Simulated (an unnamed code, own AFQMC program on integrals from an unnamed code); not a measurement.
# ZrCH3+ (triplet): AFQMC on the coupled-cluster ladder, def2-SVP, part 2 of 2

unnamed code, Gaussian basis, and an in-house AFQMC program on its integrals; all values are calculated; def2-SVP, frozen cores. The steps go on from the part before.

### 7 CCSDT(Q) on UHF

The input, in.yaml:

```yaml
crystal:
  periodic: [false, false, false]
  atoms:
    - {symbol: Zr, position_ang: [0.000000, 0.000213, 0.316076]}
    - {symbol: C, position_ang: [0.000000, 0.003183, -1.842652]}
    - {symbol: H, position_ang: [-0.000116, -1.051188, -2.157485]}
    - {symbol: H, position_ang: [0.893681, 0.496882, -2.245935]}
    - {symbol: H, position_ang: [-0.893571, 0.497079, -2.245935]}
basis:
  gaussian: {orbitals: def2-SVP}
total_charge: 1
magnetization: {spin_polarized: true, initial_magnetization: 2}
correlation: {method: ccsdt_q, electrons: outside_noble_gas}
```

The run is started by

```bash
$ dft run in.yaml --threads 1 --pin off --events-out ev --progress --plain --max-ram 15360MiB --backend cuda --devices 0, --max-vram 18GiB
```

Log:

```text
Functional definition: HF
  name "HF"
  cite "Fock, Z. Phys. 61, 126 (1930) doi:10.1007/BF01340294"
  parent pbe
  exchange = exact_x
  correlation = 0
1134 factors; integrals over basis functions are off by at most 1.8e-7 eV
mean field evaluation 1: about -2324.8149 eV, gradient 4.0e1 eV
mean field evaluation 2: about -2324.8184 eV, gradient 4.0e1 eV
mean field evaluation 4: about -2334.2644 eV, gradient 3.4e0 eV
mean field evaluation 8: about -2334.6412 eV, gradient 8.3e-1 eV
mean field evaluation 16: about -2335.2936 eV, gradient 8.9e-3 eV
mean field evaluation 32: about -2334.4586 eV, gradient 1.4e0 eV
mean field evaluation 64: about -2334.9611 eV, gradient 1.8e-6 eV
mean field evaluation 96: about -2335.2923 eV, gradient 2.3e-5 eV
mean field evaluation 128: about -2335.2917 eV, gradient 6.4e-1 eV
mean field evaluation 160: about -2335.2929 eV, gradient 4.9e-2 eV
mean field evaluation 192: about -2334.8024 eV, gradient 1.2e0 eV
mean field evaluation 224: about -2331.8694 eV, gradient 2.4e0 eV
mean field evaluation 256: about -2334.5340 eV, gradient 1.6e0 eV
mean field evaluation 288: about -2334.7400 eV, gradient 5.4e-1 eV
mean field evaluation 320: about -2334.2488 eV, gradient 1.6e0 eV
mean field evaluation 352: about -2334.4287 eV, gradient 6.0e-1 eV
mean field evaluation 384: about -2333.0765 eV, gradient 7.7e0 eV
mean field evaluation 416: about -2334.6797 eV, gradient 1.2e-1 eV
mean field evaluation 448: about -2329.7767 eV, gradient 9.7e0 eV
mean field evaluation 480: about -2332.9830 eV, gradient 4.1e-1 eV
mean field evaluation 512: about -2331.8444 eV, gradient 2.5e-1 eV
mean field evaluation 544: about -2332.9662 eV, gradient 2.5e-1 eV
mean field evaluation 576: about -2332.3180 eV, gradient 7.4e-3 eV
mean field evaluation 608: about -2332.7903 eV, gradient 6.4e-1 eV
mean field evaluation 640: about -2331.8312 eV, gradient 2.6e-4 eV
mean field evaluation 672: about -2332.1730 eV, gradient 4.7e-1 eV
mean field evaluation 704: about -2332.2599 eV, gradient 1.2e0 eV
mean field evaluation 736: about -2332.8896 eV, gradient 1.1e-1 eV
mean field evaluation 768: about -2332.8263 eV, gradient 9.3e-1 eV
mean field evaluation 800: about -2332.2430 eV, gradient 8.8e-3 eV
mean field evaluation 832: about -2331.9067 eV, gradient 1.4e0 eV
mean field evaluation 864: about -2332.9733 eV, gradient 1.4e0 eV
mean field evaluation 896: about -2331.6228 eV, gradient 9.0e0 eV
mean field evaluation 928: about -2334.6298 eV, gradient 2.8e-2 eV
mean field -2335.29355703 eV, -85.8204553021 hartree, gradient 2.7e-6 eV, S^2 2.023595; 33 other end points of the search recorded, 0 dependent functions left out
determinant -2335.29355703 eV, -85.8204553021 hartree, with singles and doubles -2340.85204174 eV, -86.0247258475 hartree
determinant -2335.29231491 eV, -85.8204096551 hartree, with singles and doubles -2340.85123033 eV, -86.0246960286 hartree
determinant -2334.96106334 eV, -85.8082363842 hartree, with singles and doubles -2340.48665343 eV, -86.0112980746 hartree
determinant -2334.80344496 eV, -85.8024440158 hartree, with singles and doubles -2340.33077126 eV, -86.0055695108 hartree
determinant -2334.79433718 eV, -85.8021093110 hartree, with singles and doubles -2340.32039313 eV, -86.0051881215 hartree
determinant -2334.70454709 eV, -85.7988095860 hartree, with singles and doubles -2340.26349463 eV, -86.0030971399 hartree
determinant -2334.67917369 eV, -85.7978771307 hartree, with singles and doubles -2340.23407715 eV, -86.0020160675 hartree
determinant -2334.63275411 eV, -85.7961712424 hartree, with singles and doubles -2340.26686800 eV, -86.0032211091 hartree
determinant -2334.28073795 eV, -85.7832348873 hartree, with singles and doubles -2339.96451276 eV, -85.9921097590 hartree
determinant -2334.26144713 eV, -85.7825259628 hartree, with singles and doubles -2339.94362875 eV, -85.9913422857 hartree
determinant -2332.95932155 eV, -85.7346737304 hartree, with singles and doubles -2338.35270942 eV, -85.9328770788 hartree
determinant -2332.95698830 eV, -85.7345879851 hartree, with singles and doubles -2338.35072011 eV, -85.9328039731 hartree
determinant -2332.88971904 eV, -85.7321158851 hartree, with singles and doubles -2337.68527537 eV, -85.9083493298 hartree
determinant -2332.85537935 eV, -85.7308539248 hartree, with singles and doubles -2337.64509952 eV, -85.9068728946 hartree
determinant -2332.73713836 eV, -85.7265086485 hartree, with singles and doubles -2337.61920425 eV, -85.9059212608 hartree
determinant -2332.62113995 eV, -85.7222457857 hartree, with singles and doubles -2337.48996212 eV, -85.9011717001 hartree
determinant -2332.35409438 eV, -85.7124320421 hartree, with singles and doubles -2337.41996833 eV, -85.8985994761 hartree
determinant -2332.32274376 eV, -85.7112799280 hartree, with singles and doubles -2337.48988670 eV, -85.9011689285 hartree
determinant -2332.31799183 eV, -85.7111052978 hartree, with singles and doubles -2337.79093922 eV, -85.9122324048 hartree
determinant -2332.31536633 eV, -85.7110088125 hartree, with singles and doubles -2337.31536455 eV, -85.8947553578 hartree
determinant -2332.24297826 eV, -85.7083486001 hartree, with singles and doubles -2337.29312517 eV, -85.8939380759 hartree
determinant -2331.84762644 eV, -85.6938196884 hartree, with singles and doubles -2336.72687828 eV, -85.8731288864 hartree
determinant -2331.83120742 eV, -85.6932163007 hartree, with singles and doubles -2336.96813161 eV, -85.8819947828 hartree
determinant -2335.29355703 eV, -85.8204553021 hartree, with singles and doubles -2340.85317297 eV, -86.0247674192 hartree
determinant -2335.29231491 eV, -85.8204096551 hartree, with singles and doubles -2340.85233415 eV, -86.0247365933 hartree
determinant -2334.96106334 eV, -85.8082363842 hartree, with singles and doubles -2340.45213550 eV, -86.0100295640 hartree
determinant -2334.80344496 eV, -85.8024440158 hartree, with singles and doubles -2340.33727819 eV, -86.0058086358 hartree
determinant -2334.79433718 eV, -85.8021093110 hartree, with singles and doubles -2340.32554643 eV, -86.0053775018 hartree
5 core orbitals not correlated: weight in the atoms' cores, before any rotation towards them, 0.996 or more for the frozen orbitals, at most 0.002 for the correlated occupied ones
reference -2335.29355703 eV, -85.8204553021 hartree; 6, 4 occupied and 49, 51 virtual orbitals, 1134 factors
second order -4.97423632 eV of doubles, -0.00000000 eV of singles
cycle   1  -5.34021540 eV  change   -3.7e-1 eV  update   7.4e-2
cycle   2  -5.59520493 eV  change   -2.5e-1 eV  update   3.5e-2
cycle   3  -5.76637814 eV  change   -1.7e-1 eV  update   2.2e-2
cycle   4  -5.75907694 eV  change    7.3e-3 eV  update   9.0e-3
cycle   5  -5.75016349 eV  change    8.9e-3 eV  update   5.8e-3
cycle   6  -5.75333064 eV  change   -3.2e-3 eV  update   2.9e-3
cycle   7  -5.75598142 eV  change   -2.7e-3 eV  update   1.8e-3
cycle   8  -5.75564146 eV  change    3.4e-4 eV  update   8.9e-4
cycle   9  -5.75596205 eV  change   -3.2e-4 eV  update   5.8e-4
cycle  10  -5.75610761 eV  change   -1.5e-4 eV  update   3.6e-4
cycle  11  -5.75596642 eV  change    1.4e-4 eV  update   2.8e-4
cycle  12  -5.75608413 eV  change   -1.2e-4 eV  update   2.3e-4
cycle  13  -5.75608281 eV  change    1.3e-6 eV  update   2.0e-4
cycle  14  -5.75619402 eV  change   -1.1e-4 eV  update   1.6e-4
cycle  15  -5.75618027 eV  change    1.4e-5 eV  update   1.1e-4
cycle  16  -5.75616672 eV  change    1.4e-5 eV  update   8.7e-5
cycle  17  -5.75616291 eV  change    3.8e-6 eV  update   6.8e-5
cycle  18  -5.75614675 eV  change    1.6e-5 eV  update   5.2e-5
cycle  19  -5.75616485 eV  change   -1.8e-5 eV  update   3.7e-5
cycle  20  -5.75617806 eV  change   -1.3e-5 eV  update   2.7e-5
cycle  21  -5.75617839 eV  change   -3.3e-7 eV  update   2.1e-5
cycle  22  -5.75617702 eV  change    1.4e-6 eV  update   1.5e-5
cycle  23  -5.75617558 eV  change    1.4e-6 eV  update   1.0e-5
cycle  24  -5.75617565 eV  change   -7.6e-8 eV  update   7.0e-6
cycle  25  -5.75617768 eV  change   -2.0e-6 eV  update   5.4e-6
cycle  26  -5.75617889 eV  change   -1.2e-6 eV  update   4.6e-6
cycle  27  -5.75617848 eV  change    4.1e-7 eV  update   3.8e-6
cycle  28  -5.75617836 eV  change    1.2e-7 eV  update   3.3e-6
cycle  29  -5.75617783 eV  change    5.3e-7 eV  update   2.7e-6
cycle  30  -5.75617820 eV  change   -3.8e-7 eV  update   2.2e-6
cycle  31  -5.75617833 eV  change   -1.3e-7 eV  update   1.8e-6
cycle  32  -5.75617833 eV  change    8.4e-9 eV  update   1.4e-6
cycle  33  -5.75617823 eV  change    9.6e-8 eV  update   1.2e-6
perturbative correction -0.01010987 eV, -0.0003715310 hartree
Total energy: -2341.05984514 eV, -86.0323624814 hartree
```

Run time: 51 s. Hardware: 1 × NVIDIA H100 80GB HBM3 with 1 thread of AMD EPYC 7R13 (Zen 3), shared host; peak host memory 1.6 GiB.

From the report: ⟨S²⟩ of the determinant 2.024 (pure triplet: 2.00); correlation -5.7663 eV; T1 0.020; largest double amplitude 0.04.

### 8 wB97M-V (unrestricted)

Edit in.yaml of step 7 so:

```diff
@@ -12,2 +12,3 @@
 magnetization: {spin_polarized: true, initial_magnetization: 2}
-correlation: {method: ccsdt_q, electrons: outside_noble_gas}
+hamiltonian: {xc: {name: wB97M-V}}
+output: {orbitals: {seedname: orbitals}}
```

The run is started by

```bash
$ dft run in.yaml --threads 1 --pin off --events-out ev --progress --plain --max-ram 5120MiB --backend cpu
```

Log:

```text
Functional definition: wB97M-V
  name "wB97M-V"
  cite "Mardirossian & Head-Gordon, J. Chem. Phys. 144, 214110 (2016) doi:10.1063/1.4952647"
  cite "Becke, J. Chem. Phys. 107, 8554 (1997) doi:10.1063/1.475007"
  cite "Vydrov & Van Voorhis, J. Chem. Phys. 133, 244103 (2010) doi:10.1063/1.3521275"
  # Of w^i u^j: cxij and so on, Table III.
  parameter omega = 0.3/bohr
  parameter cx = 0.15
  parameter cx01 = 1.007
  parameter cx10 = 0.259
  parameter css00 = 0.443
  parameter css04 = -1.437
  parameter css10 = -4.535
  parameter css20 = -3.390
  parameter css43 = 4.278
  parameter cos00 = 1.000
  parameter cos10 = 1.358
  parameter cos20 = 2.924
  parameter cos21 = -8.812
  parameter cos60 = -1.390
  parameter cos61 = 9.142
  parameter b = 6.0
  parameter c = 0.01
  gx(w, u) = 1 - cx + cx01*u + cx10*w
  gss(w, u) = css00 + css04*u^4 + css10*w + css20*w^2 + css43*w^4*u^3
  gos(w, u) = cos00 + cos10*w + (cos20 + cos21*u)*w^2 + (cos60 + cos61*u)*w^6
  exchange = spin_sum(e_x_unif_sr(omega)*gx(b97_w, b97_u_x)) + cx*exact_x_sr(omega) + exact_x_lr(omega)
  correlation = spin_sum(e_c_pw_mod_same_spin*gss(b97_w, b97_u_same))
      + integral(e_c_pw_mod_opposite_spin*gos(b97_w_opposite, b97_u_opposite)) + vv10(b, c)
639 factors; their error is unknown
178 factors; integrals over basis functions are off by at most 4.9e-5 eV
mean field evaluation 1: about -2337.9377 eV, gradient 5.0e1 eV
mean field evaluation 2: about -2325.1974 eV, gradient 6.6e1 eV
mean field evaluation 4: about -2351.5707 eV, gradient 1.8e0 eV
mean field evaluation 8: about -2351.7590 eV, gradient 7.7e-1 eV
mean field evaluation 16: about -2352.2919 eV, gradient 4.3e-2 eV
mean field evaluation 32: about -2352.2914 eV, gradient 2.8e-2 eV
mean field -2352.29183886 eV, -86.4451306376 hartree, gradient 7.2e-6 eV, S^2 2.002661; 4 other end points of the search recorded, 0 dependent functions left out
reference -2352.29189015 eV, -86.4451325222 hartree; 11, 9 occupied and 49, 51 virtual orbitals, 639 factors
Total energy: -2352.29189015 eV, -86.4451325222 hartree
```

Run time: 59 s. Hardware: 1 thread of AMD EPYC 7R13 (Zen 3), shared host; peak memory 1.6 GiB.

From the report: ⟨S²⟩ of the determinant 2.003 (pure triplet: 2.00).

### 9 B2PLYP (unrestricted)

Edit in.yaml of step 8 so:

```diff
@@ -12,3 +12,3 @@
 magnetization: {spin_polarized: true, initial_magnetization: 2}
-hamiltonian: {xc: {name: wB97M-V}}
-output: {orbitals: {seedname: orbitals}}
+hamiltonian: {xc: {name: B2PLYP}}
+correlation: {electrons: outside_noble_gas}
```

The command is unchanged.

Log:

```text
Functional definition: B2PLYP
  name "B2PLYP"
  cite "Grimme, J. Chem. Phys. 124, 034108 (2006) doi:10.1063/1.2148954"
  cite "Becke, Phys. Rev. A 38, 3098 (1988) doi:10.1103/PhysRevA.38.3098"
  cite "Lee, Yang & Parr, Phys. Rev. B 37, 785 (1988) doi:10.1103/PhysRevB.37.785"
  parameter a = 0.53
  parameter c = 0.27
  exchange = (1 - a)*b88_x + a*exact_x
  correlation = (1 - c)*lyp_c + c*(mp2_os + mp2_ss)
634 factors; integrals over basis functions are off by at most 1.1e-3 eV
mean field evaluation 1: about -2333.2996 eV, gradient 5.1e1 eV
mean field evaluation 2: about -2333.2994 eV, gradient 5.1e1 eV
mean field evaluation 4: about -2346.5245 eV, gradient 1.0e1 eV
mean field evaluation 8: about -2347.5772 eV, gradient 7.9e-1 eV
mean field evaluation 16: about -2348.1501 eV, gradient 2.6e-4 eV
mean field evaluation 32: about -2348.1499 eV, gradient 8.4e-2 eV
mean field evaluation 64: about -2278.8356 eV, gradient 4.6e1 eV
mean field -2348.15011008 eV, -86.2929249123 hartree, gradient 7.1e-10 eV, S^2 2.007064; 6 other end points of the search recorded, 0 dependent functions left out
5 core orbitals not correlated: weight in the atoms' cores, before any rotation towards them, 0.997 or more for the frozen orbitals, at most 0.001 for the correlated occupied ones
reference -2348.15024647 eV, -86.2929299245 hartree; 6, 4 occupied and 49, 51 virtual orbitals, 634 factors
second order -6.25589584 eV of doubles, -0.00000000 eV of singles
Total energy: -2349.83933835 eV, -86.3550029061 hartree
```

It took 22 s on 1 thread of AMD EPYC 7R13 (Zen 3), shared host; peak memory 1.6 GiB.

From the report: ⟨S²⟩ of the determinant 2.007 (pure triplet: 2.00).

### 10 Phaseless AFQMC, CISD trial on UHF

It reads the integrals that the CCSD(T) run on this determinant wrote.

The run is started by

```bash
$ afqmc ham --method phaseless --trial cisd --walkers 4000 --populations 20 --least-time 60 --time-step 0.005 --steps-per-block 50 --equilibration-blocks 40 --max-blocks 4000 --target-error 0.00019 --factor-cut 1e-05 --start spin_pure --seed 6718 --release-times 0.24,0.5,1,1.5 --release-step 0.02 --release-every 3 --taylor-order 6
```

Log:

```text
orbitals 55  electrons 6 4  factors 472 of 634
reference energy -85.82045488 Eh
CCSD correlation -0.20431197 Eh in 21 cycles, weight of the determinant in the CISD state 0.9053
energy of the start -86.024098 Eh
 block  time / (1/Eh)  mean weight  energy / Eh
     1     0.250  0.9999  -86.022899
     2     0.500  1.0001  -86.024988
     3     0.750  1.0000  -86.026943
     4     1.000  1.0000  -86.028305
     5     1.250  0.9999  -86.029314
     6     1.500  1.0000  -86.030193
     7     1.750  0.9999  -86.030464
     8     2.000  1.0003  -86.030609
     9     2.250  1.0001  -86.030698
    10     2.500  1.0002  -86.030826
    11     2.750  0.9999  -86.031372
    13     3.250  1.0002  -86.031195
    15     3.750  1.0000  -86.031318
    17     4.250  1.0000  -86.031673
    19     4.750  0.9999  -86.031722
    21     5.250  1.0002  -86.031970
    23     5.750  0.9999  -86.032070
    25     6.250  0.9997  -86.031891
    27     6.750  0.9999  -86.031459
    29     7.250  0.9997  -86.031411
    31     7.750  0.9998  -86.032261
    33     8.250  0.9999  -86.032425
    35     8.750  1.0003  -86.031717
    37     9.250  1.0005  -86.032806
    39     9.750  1.0001  -86.031569
    41    10.250  1.0000  -86.031835
    43    10.750  0.9998  -86.032217
    45    11.250  1.0000  -86.032264
    47    11.750  1.0001  -86.032488
    49    12.250  1.0001  -86.032276
    51    12.750  1.0000  -86.031874
    53    13.250  1.0002  -86.031833
    55    13.750  0.9999  -86.031814
    57    14.250  0.9998  -86.031820
    59    14.750  1.0003  -86.032069
    61    15.250  1.0004  -86.032091
    63    15.750  0.9998  -86.031581
    65    16.250  1.0001  -86.031184
    67    16.750  1.0001  -86.031914
    69    17.250  0.9999  -86.031800
    71    17.750  0.9999  -86.031404
    73    18.250  0.9996  -86.032115
    75    18.750  0.9997  -86.032152
    77    19.250  0.9999  -86.031748
    79    19.750  0.9998  -86.032073
    81    20.250  1.0003  -86.032155
    83    20.750  1.0005  -86.032338
    85    21.250  1.0000  -86.031551
    87    21.750  1.0003  -86.031433
    89    22.250  1.0001  -86.031313
error from the spread of 20 populations
released: time / (1/Eh)  energy / Eh  error  mean overlap
  0.24  -86.028526  0.003546  0.9999
  0.50  -86.032302  0.000090  0.9948
  1.00  -86.032040  0.000097  0.9978
  1.50  -86.032290  0.000108  0.9927
energy -86.031895 +/- 0.000102 Eh
```

Energy -2341.0471 ± 0.0028 eV. Caveats: constraint bias not in the error.

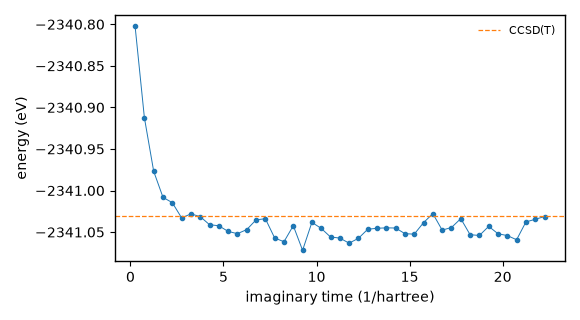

Block energies along the walk.

### 11 All levels side by side

On the UHF determinant, counted from CCSDT(Q) (a yardstick, not exact):

| level | energy (eV) | from CCSDT(Q) (kcal/mol) | statistical error (kcal/mol) |
| --- | --- | --- | --- |
| HF | -2335.2935 | +132.97 |  |
| MP2 | -2340.2678 | +18.27 |  |
| CCSD | -2340.8532 | +4.77 |  |
| CCSD(T) | -2341.0307 | +0.67 |  |
| CCSDT(Q) | -2341.0598 | 0.00 |  |
| Phaseless AFQMC, CISD trial, step 0.005, 4000 walkers | -2341.0471 | +0.29 | 0.06 |

The functionals' totals stand on their own zeros and serve differences with other points: PBE -2354.125 eV; r2SCAN -2355.418 eV; PBE0 -2353.854 eV; B3LYP -2356.052 eV; wB97M-V -2352.292 eV; B2PLYP -2349.839 eV.

### 12 What came out

The summary covers parts 1 to 2.

| quantity | value |
| --- | --- |
| CCSD(T) on UHF from CCSDT(Q) | +0.67 kcal/mol |
| Phaseless AFQMC, CISD trial on UHF from CCSDT(Q) | +0.29 ± 0.06 kcal/mol |

In words: On UHF the phaseless walk with the CISD trial lies +0.29 kcal/mol from CCSDT(Q), 5 times its error bar. Error bars are statistical and leave out the constraint, the time step and what remains of the start. Zr carries a core potential, and spin-orbit coupling is left out.
